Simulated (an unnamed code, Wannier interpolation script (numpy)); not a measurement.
## Strain and the Hall conductivities of CoPd

How sensitive is the Hall response of CoPd to the lattice?

Calculated with the unnamed code; PBEsol, plane waves, spinors with spin–orbit coupling; Wannier interpolation.

### 1. Starting point

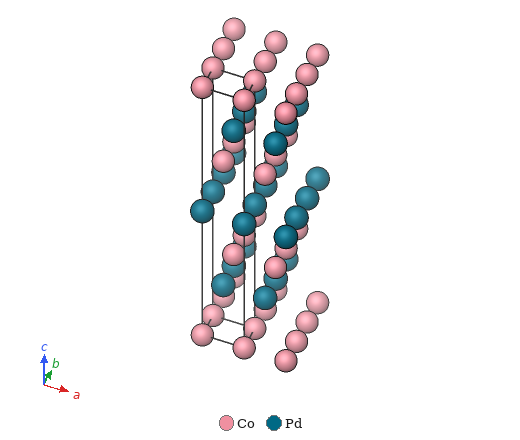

The starting structure, seen from a free direction (cobalt pink, palladium blue). 2×3×1 cells are drawn. This picture shows the conventional cell, with its axes. Some periodic images of atoms are drawn too.

The cell is taken from the Materials Project. The cell comes from a database of computed structures and need not be a phase that has been made.

### 2. Self-consistent run, the unnamed code

Anomalous and spin Hall currents need spin–orbit coupling here, so the states are spinors from the start. The run fixes the density and the energy scale for the windows of the Wannier step. With the coupling on, the direction of the moments lowers the symmetry and decides which components may be finite. A path through the zone is solved too, as a test for the model.

Starting order: parallel moments, majority spin along (0.00, 0.00, 1.00).

input.yaml

```yaml
crystal:
  lattice:
    - [1.3459330638, 0.7770748167, 4.2939193827]
    - [-1.3459330638, 0.7770748167, 4.2939193827]
    - [0.0, -1.5541496334, 4.2939193827]
  atoms:
    - { symbol: Co, position: [0.0, 0.0, 0.0], spin: 2.0, spin_axis: [0.0, 0.0, 1.0] }
    - { symbol: Pd, position: [0.5, 0.5, 0.5] }
kpoints:
  mp_grid: { grid: [9, 9, 9] }
  band_path:
    path:
      - [0.0, 0.0, 0.0]
      - [0.5, 0.5, 0.5]
      - [0.8114996686, 0.1885003314, 0.5]
      - [0.5, -0.1885003314, 0.1885003314]
      - [0.5, 0.0, 0.0]
      - [0.0, 0.0, 0.0]
    npoints: 15
scf:
  occupations: { method: fermi_dirac, width: 0.05 }
  n_extra_bands: 19
  max_iter: 120
hamiltonian:
  xc: pbesol
  pseudopotentials: { kind: nc_fr }
magnetization:
  noncollinear: true
  spin_orbit: true
basis:
  ecutwfc: 1040.0
output:
  write_bands: true
  eigenvalues: true
checkpoint:
  write: ck
```

The run is started by

```console
$ dft run input.yaml --threads 2 --pin off --max-ram 5120MiB --backend cpu --events-out ev --progress --plain --runs-dir out
```

Numbers of over 12 decimals in the logs are rounded to 6 here.

The log of the run:

```text
Warning: basis.ecutwfc = 1040 eV is below the records' recommended 1306.14654 eV, and the density's cutoff is lower with it unless basis.ecutrho_ratio is high enough to keep the records' density cutoff: compare with a run at a higher cutoff
[...]
k-point 0: bands = [... 31 lower, 17.1772, 17.6694, 17.8185, 18.3057, 18.3834, 18.8081, 18.8129, 19.2379, ... 15 higher]
  k-point 1: bands = [... 31 lower, 16.8566, 17.2686, 17.6571, 17.9616, 18.2947, 18.4500, 19.2095, 20.2292, ... 15 higher]
  k-point 2: bands = [... 31 lower, 17.0639, 17.2428, 17.4413, 17.6554, 18.1174, 18.7222, 19.0401, 22.0485, ... 15 higher]
  k-point 84: bands = [... 31 lower, 16.7411, 17.0994, 17.1681, 17.5563, 17.8474, 18.0147, 18.1429, 18.8523, ... 15 higher]
[key lines of the parts left out:]
SCF converged after 15 iterations
Magnetization: |M| = 2.1095 μB,  M = (+0.0000, +0.0000, +2.1095) μB
Free energy (F): -7827.207307 eV
Fermi energy:    18.593760 eV
```

The job ended after 1.8 min (2 threads of Arm Neoverse V1, shared host; peak memory 0.78 GiB).

Numbers from this step:

```
Fermi energy  : 18.59 eV
magnetization : 2.109 μB
```

The run ends ferromagnetic, in the typed pattern.

The cutoff lies under the one recommended for these potentials, to save time; total energies need not be converged at it.

### 3. The Wannier set

The dense sums are done on a tight-binding model made from this coarse mesh. The frozen window covers the Fermi energy, where the model has to be best; the outer window reaches high to give the trial orbitals states to project on.

Trial orbitals: Co 4s, Co 4p, Co 3d, Pd 5s, Pd 5p and Pd 4d (36 spinor functions). The windows are counted from the Fermi energy of the run before: outer to 43.9 eV above it, frozen to 3.0 eV.

input.yaml, the sections that differ from step 2:

```yaml
kpoints:
  mp_grid: { grid: [9, 9, 9] }
checkpoint:
  read: ck
  post_process_only: true
output:
  wannier:
    kmesh: [6, 6, 6]
    projections:
      - { species: Co, l: s, shell: 4 }
      - { species: Co, l: p, shell: 4 }
      - { species: Co, l: d, shell: 3 }
      - { species: Pd, l: s, shell: 5 }
      - { species: Pd, l: p, shell: 5 }
      - { species: Pd, l: d, shell: 4 }
    seedname: w
    disentanglement: { window: [10.3, 62.53], frozen_window: [10.3, 21.59] }
# crystal, scf, hamiltonian, magnetization, basis: as in step 2
```

The log of the run:

```text
[...]
Co: the file doesn't list 4p, so it is added from the neutral free atom
Pd: the file doesn't list 5s, so it is added from the neutral free atom
Pd: the file doesn't list 5p, so it is added from the neutral free atom
[...]
Crystal: 2 atoms, lattice volume = 26.946 Å³
Basis set: ecut = 1040 eV, 2045 PW (Γ), FFT grids on a1−a3, a2−a3, a3
[...]
--- Band table (eV; the first three rows and the last of 85) ---
  k-point 0: bands = [... 31 lower, 17.1772, 17.6694, 17.8185, 18.3057, 18.3834, 18.8081, 18.8129, 19.2379, ... 15 higher]
  k-point 1: bands = [... 31 lower, 16.8566, 17.2686, 17.6571, 17.9616, 18.2947, 18.4500, 19.2095, 20.2292, ... 15 higher]
  k-point 2: bands = [... 31 lower, 17.0639, 17.2428, 17.4413, 17.6554, 18.1174, 18.7222, 19.0401, 22.0485, ... 15 higher]
  k-point 84: bands = [... 31 lower, 16.7411, 17.0994, 17.1681, 17.5563, 17.8474, 18.0147, 18.1429, 18.8523, ... 15 higher]
[key lines of the parts left out:]
Magnetization: |M| = 2.1095 μB,  M = (+0.0000, +0.0000, +2.1095) μB
Free energy (F): -7827.207307 eV
Fermi energy:    18.593760 eV
```

It took 17 min on 2 threads; peak memory 2.9 GiB.

The run warns that some states missed the solver's threshold; the test on the path below shows whether that reached the model.

The run wrote the overlaps, projections and energies for the next step.

### 4. Interpolation on dense meshes

Now the model is summed over the zone. Several meshes show the convergence; the finer ones use the symmetry of the state to skip equivalent points.

A script picks the subspace from the projections, lowers the spread by a short descent, and takes spin and orbital operators from the orthonormalised projections. Pairs of states closer than 0.02 eV are damped in the spin and orbital sums (the key broadening serves the optics alone). Meshes are rounded to multiples of the Wannier mesh, and the results are averaged over the point group, which imposes its zeros and equalities. The tops of the windows are set anew from the energies on the Wannier mesh. Vectors are given as (σ_yz, σ_zx, σ_xy). The axis is that of the majority spin, which the programs print as a positive magnetization (up less down electrons); the magnetic moment of electrons points against their spin, so papers that count along it give the other sign.

berry.in

```
seed = w
model = projections
fermi_energy = 18.59376
temperature = 100
threads = 2
electrons = 19
moments = 0.000 -0.000 1.846  0.000 -0.000 0.245
meshes = 12 12 12  30 30 30  48 48 48
reduce_mesh = true
outer_window = 10.3 60.67
frozen_window = 10.3 21.59
subspace_iterations = 15
spread_steps = 150
start = atomic
broadening = 0.05
plane = -0.0 -0.5 -0.5  0 1 0  0 0 1
plane_points = 61
node_window = 0.2
node_mesh = 14
tight_binding_limit = true
bands_file = bands.tsv
path = 0 0 0  0.5 0.5 0.5  0.81149967 0.18850033 0.5  0.5 -0.18850033 0.18850033  0.5 0 -0  0 0 0
check_window = 1.5
```

The run is started by

```console
$ python berry.py berry.in
```

The log of the run:

```text
Wannier interpolation of Berry-phase quantities

 bands 86, functions 36, k-points 216 (6 6 6), neighbours 8
 states in the outer window: 58 to 69; frozen: 20 to 24
 subspace: Omega_I = 24.4274 A^2 after 15 iterations; least singular value of the projections 3.66e-02; spread descent 62 steps; share on the trial orbitals 0.9924
 total spread 39.6653 A^2
   n      centre (A)                     spread (A^2)
   1    0.0000    0.0000    0.0000     1.4071
   2    0.0000    0.0000    0.0000     1.4250
   3    0.0000    0.0000    0.0000     1.7722
   4    0.0000    0.0000    0.0000     1.8090
   5    0.0000    0.0000    0.0000     1.6314
   6    0.0000    0.0000    0.0000     1.6776
[...]
sums are averaged over 12 operations of the point group (6 with time reversal)
 Fermi level of the model for 19 electrons at 100 K: 18.5521 eV (-42 meV from the typed one)

 bands on the path within 1.5 eV of the Fermi level: miss against the run's own, r.m.s. 3.4 meV, largest 39 meV (1116 levels)
 model ready after 46 s

 anomalous Hall conductivity at the Fermi level (S/cm)
   mesh            T = 0: yz          zx          xy    |  T: yz          zx          xy       seconds   points summed
   12   12   12          0.0         0.0        38.3  |         0.0         0.0        50.4       3.9      1728
   30   30   30          0.0         0.0       -59.7  |         0.0         0.0       -11.2       9.2      4104
   48   48   48          0.0         0.0      -317.6  |         0.0         0.0      -219.6      30.3     14040
 mesh 12 12 12: spin Hall z:xy x:yz y:zx     292.3    1683.8     582.9; orbital     682.7    2497.3    2445.5; Nernst   0.000   0.000  -0.345
 mesh 30 30 30: spin Hall z:xy x:yz y:zx     377.8    1685.4     565.6; orbital     532.0    2648.6    2290.3; Nernst   0.000   0.000  -0.417
 mesh 48 48 48: spin Hall z:xy x:yz y:zx     316.5    1499.7     866.8; orbital     589.7    2547.4    2390.3; Nernst   0.000   0.000   0.180
 without the off-diagonal position elements, mesh 30 30 30, at T:         0.0         0.0        -5.6
 largest part removed by the averaging on the shifted mesh 12 12 12 (noise of model and mesh): ahc 145, shc 576, ohc 179

 at the Fermi level, T = 100 K: states below 18.986, density of states 2.091 /eV a cell
 anomalous Nernst conductivity yz zx xy (A/(m K)):     0.000     0.000     0.180
 plasma energies xx yy zz (eV):    5.842    5.842    5.499
 spin moment of the model (muB):    0.000    0.000    2.188
 orbital moment about the atoms (muB):   0.0000   0.0000   0.1528
 spin Hall conductivity ((hbar/e) S/cm); rows current, columns field
   x       152.2        0.0        0.0
             0.0     -152.2     1499.7
             0.0     -866.8        0.0
   y         0.0     -152.2    -1499.7
          -152.2        0.0        0.0
           866.8        0.0        0.0
   z         0.0      316.5        0.0
          -316.5        0.0        0.0
             0.0        0.0        0.0
 orbital (atom-centred) Hall conductivity ((hbar/e) S/cm); rows current, columns field
   x      -479.6        0.0        0.0
             0.0      479.6     2547.4
             0.0    -2390.3        0.0
   y         0.0      479.6    -2547.4
           479.6        0.0        0.0
          2390.3        0.0        0.0
   z         0.0      589.7        0.0
          -589.7        0.0        0.0
             0.0        0.0        0.0
[...]
curvature map on 61 x 61 points: largest |Omega| x y z (A^2)      458.6      311.8      122.1

 touching points of neighbouring bands within 0.2 eV: 24 found (32 s; the search isn't exhaustive)
    k (fractional)              lower band  E-EF (eV)  Chern number
  -0.0680  -0.0443   0.4545       18      -0.046 line or unresolved
  -0.0443  -0.0678   0.4546       18      -0.046 line or unresolved
   0.4541  -0.0697  -0.0443       18      -0.045 line or unresolved
  -0.0696   0.4541  -0.0443       18      -0.045 line or unresolved
  -0.0443   0.4538  -0.0705       18      -0.045 line or unresolved
   0.4538  -0.0443  -0.0706       18      -0.045 line or unresolved
   0.0550   0.0467  -0.4578       18      -0.050 line or unresolved
   0.0504  -0.4583   0.0497       18      -0.051 line or unresolved
  -0.4583   0.0504   0.0497       18      -0.051 line or unresolved
  -0.4785  -0.4785   0.0051       17      -0.076       +1
  -0.4784   0.0051  -0.4784       17      -0.077       +1
   0.0051  -0.4784  -0.4784       17      -0.077       +1
   0.1409   0.0502  -0.4514       18       0.005 line or unresolved
   0.0501   0.1409  -0.4515       18       0.005 line or unresolved
   0.0502  -0.4513   0.1403       18       0.004 line or unresolved
  -0.4513   0.0502   0.1403       18       0.004 line or unresolved
  -0.4514   0.1406   0.0501       18       0.005 line or unresolved
   0.1406  -0.4514   0.0501       18       0.005 line or unresolved
  -0.0502   0.4513  -0.1403       18       0.004 line or unresolved
   0.4513  -0.0502  -0.1403       18       0.004 line or unresolved
  -0.1409  -0.0502   0.4514       18       0.005 line or unresolved
  -0.0501  -0.1409   0.4515       18       0.005 line or unresolved
   0.4514  -0.1406  -0.0501       18       0.005 line or unresolved
  -0.1406   0.4514  -0.0501       18       0.005 line or unresolved

 done after 138 s
```

It took 2.3 min on 2 threads; peak memory 0.98 GiB; 3.2 min of CPU time.

Counting electrons on the dense mesh moves the Fermi energy by -42 meV from the typed one; the mesh and smearing of the self-consistent run and the miss of the model all enter. All sums of the script use the moved value.

The model follows the run's bands within 1.5 eV of the Fermi energy to 3.4 meV r.m.s. and 39 meV at worst, inside the 50 and 400 meV that were set as limits.

On the meshes from coarse to fine the Hall conductivity along the spin axis at 100 K reads 50, -11 and -220 S/cm. The last step changes it by about 95 %, so the sum is not converged.

On the meshes from coarse to fine the spin Hall component z:xy at 100 K reads 292, 378 and 316 (hbar/e) S/cm. The last step changes it by about 19 %, so the sum is not converged.

T = 100 K, mesh [48, 48, 48]. Anomalous Hall conductivity, xy against shift of the Fermi energy, zero at the neutral filling:

```csv
shift of the Fermi energy (eV),"anomalous Hall conductivity, xy (S/cm)"
-1.50,-630
-1.25,-1812
-1.00,-2961
-0.75,-1297
-0.50,-891
-0.25,-499
0.00,-220
0.25,278
0.50,463
0.75,1306
1.00,538
1.25,181
1.50,97.8
```

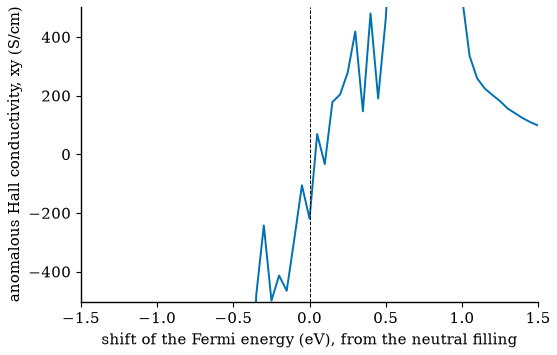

Anomalous Hall conductivity, xy, plotted against shift of the Fermi energy.

T = 100 K, mesh [48, 48, 48]. The spin Hall conductivity, z:xy by shift of the Fermi energy, zero at the neutral filling:

```csv
shift of the Fermi energy (eV),"spin Hall conductivity, z:xy ((hbar/e) S/cm)"
-1.50,276
-1.25,481
-1.00,755
-0.75,803
-0.50,307
-0.25,543
0.00,316
0.25,320
0.50,398
0.75,1035
1.00,340
1.25,161
1.50,113
```

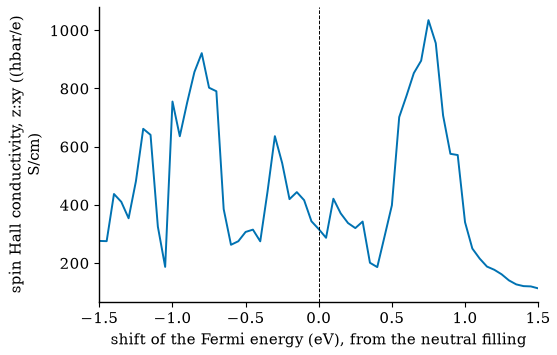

Spin Hall conductivity, z:xy against shift of the Fermi energy.

### 5. SCF on spinors, the unnamed code

The cell is changed (volume strain -0.060, counted from the unstrained cell), and the chain is run anew.

Starting order: parallel moments, majority spin along (0.00, 0.00, 1.00).

The cell differs from the one that the last finished run ended in (a 4.567 → 4.473 Å, b 4.567 → 4.473 Å, c 4.567 → 4.473 Å).

input.yaml, the sections that differ from step 3:

```yaml
crystal:
  lattice:
    - [1.31845733, 0.7612117, 4.20626378]
    - [-1.31845733, 0.7612117, 4.20626378]
    - [0.0, -1.52242339, 4.20626378]
  atoms:
    - { symbol: Co, position: [0.0, 0.0, 0.0], spin: 2.0, spin_axis: [0.0, 0.0, 1.0] }
    - { symbol: Pd, position: [0.5, 0.5, 0.5] }
kpoints:
  mp_grid: { grid: [9, 9, 9] }
  band_path:
    path:
      - [0.0, 0.0, 0.0]
      - [0.5, 0.5, 0.5]
      - [0.8114996683, 0.1885003317, 0.5]
      - [0.4999999995, -0.188500331, 0.1885003314]
      - [0.5000000002, 8.0e-10, 1.0e-10]
      - [0.0, 0.0, 0.0]
    npoints: 15
output:
  write_bands: true
  eigenvalues: true
checkpoint:
  write: ck
# scf, hamiltonian, magnetization, basis: as in step 3
```

The run is started by

```console
$ dft run input.yaml --threads 2 --pin off --max-ram 5120MiB --backend cpu --events-out ev --progress --plain --runs-dir out
```

The log of the run:

```text
[...]
Crystal: 2 atoms, lattice volume = 25.329 Å³
Basis set: ecut = 1040 eV, 1907 PW (Γ), FFT grids on a1−a3, a2−a3, a3
Bands: 54, of which v1, the nominal top of the filled ones, is band 35 counted from 1 (34 counted from 0)
Symmetry: 6 space group operations + 6 with time reversal
[...]
k-points: 85 of 729 (time reversal used)
[...]
k-point 0: bands = [... 31 lower, 18.5726, 19.2435, 19.3880, 19.7981, 19.8725, 20.2552, 20.2622, 20.8067, ... 15 higher]
  k-point 1: bands = [... 31 lower, 18.3575, 18.6641, 19.2194, 19.3949, 19.7655, 19.9433, 20.7709, 21.8378, ... 15 higher]
  k-point 2: bands = [... 31 lower, 18.5510, 18.6473, 18.9845, 19.0605, 19.5779, 20.2364, 20.5805, 23.7932, ... 15 higher]
  k-point 84: bands = [... 31 lower, 18.2295, 18.5219, 18.6656, 19.0909, 19.2757, 19.4792, 19.5935, 20.3642, ... 15 higher]
[key lines of the parts left out:]
SCF converged after 14 iterations
Magnetization: |M| = 2.0940 μB,  M = (-0.0000, +0.0000, +2.0940) μB
Free energy (F): -7827.252790 eV
Fermi energy:    20.107770 eV
```

Elapsed: 93 s, on 2 threads; peak memory 0.75 GiB; 3.1 min of CPU time.

Read from the output:

```
Fermi energy  : 20.11 eV
magnetization : 2.094 μB
```

The run ends ferromagnetic, in the typed pattern.

### 6. Overlaps and projections

The Wannier step is made anew for this run.

Trial orbitals: Co 4s, Co 4p, Co 3d, Pd 5s, Pd 5p and Pd 4d (36 spinor functions). The windows are counted from the Fermi energy of the run before: outer to 45.8 eV above it, frozen to 3.0 eV.

input.yaml, the sections that differ from step 5:

```yaml
kpoints:
  mp_grid: { grid: [9, 9, 9] }
checkpoint:
  read: ck
  post_process_only: true
output:
  wannier:
    kmesh: [6, 6, 6]
    projections:
      - { species: Co, l: s, shell: 4 }
      - { species: Co, l: p, shell: 4 }
      - { species: Co, l: d, shell: 3 }
      - { species: Pd, l: s, shell: 5 }
      - { species: Pd, l: p, shell: 5 }
      - { species: Pd, l: d, shell: 4 }
    seedname: w
    disentanglement: { window: [11.4, 65.9], frozen_window: [11.4, 23.11] }
# crystal, scf, hamiltonian, magnetization, basis: as in step 5
```

The log of the run:

```text
[...]
Co: the file doesn't list 4p, so it is added from the neutral free atom
Pd: the file doesn't list 5s, so it is added from the neutral free atom
Pd: the file doesn't list 5p, so it is added from the neutral free atom
[...]
Crystal: 2 atoms, lattice volume = 25.329 Å³
Basis set: ecut = 1040 eV, 1907 PW (Γ), FFT grids on a1−a3, a2−a3, a3
[...]
--- Band table (eV; the first three rows and the last of 85) ---
  k-point 0: bands = [... 31 lower, 18.5726, 19.2435, 19.3880, 19.7981, 19.8725, 20.2552, 20.2622, 20.8067, ... 15 higher]
  k-point 1: bands = [... 31 lower, 18.3575, 18.6641, 19.2194, 19.3949, 19.7655, 19.9433, 20.7709, 21.8378, ... 15 higher]
  k-point 2: bands = [... 31 lower, 18.5510, 18.6473, 18.9845, 19.0605, 19.5779, 20.2364, 20.5805, 23.7932, ... 15 higher]
  k-point 84: bands = [... 31 lower, 18.2295, 18.5219, 18.6656, 19.0909, 19.2757, 19.4792, 19.5935, 20.3642, ... 15 higher]
[key lines of the parts left out:]
Magnetization: |M| = 2.0940 μB,  M = (+0.0000, +0.0000, +2.0940) μB
Free energy (F): -7827.252790 eV
Fermi energy:    20.107770 eV
```

Elapsed: 16 min, on 2 threads; peak memory 2.8 GiB.

The run warns that some states missed the solver's threshold; the test on the path below shows whether that reached the model.

The run wrote the overlaps, projections and energies for the next step.

(Continued in part 2 of 2.)

[Logs and program files are shortened in this print: banners, set-up blocks, solver, clock and traceback lines can be left out without a mark of their own.]

[Logs are printed without paths, hosts, clocks, repeated set-up lines and the standing remarks that a program may print on its own settings, such as how far it seeks lower states.]

[Hosts, paths, dates, database ids (printed as entryN), source tags and the programs' standing remarks are cut or masked in the printed files.]

[Where a cell is said to come from a database of computed structures, the database is the Materials Project.]

[Lattice constants of own cells that a recipe calls measured were typed without a cited source.]
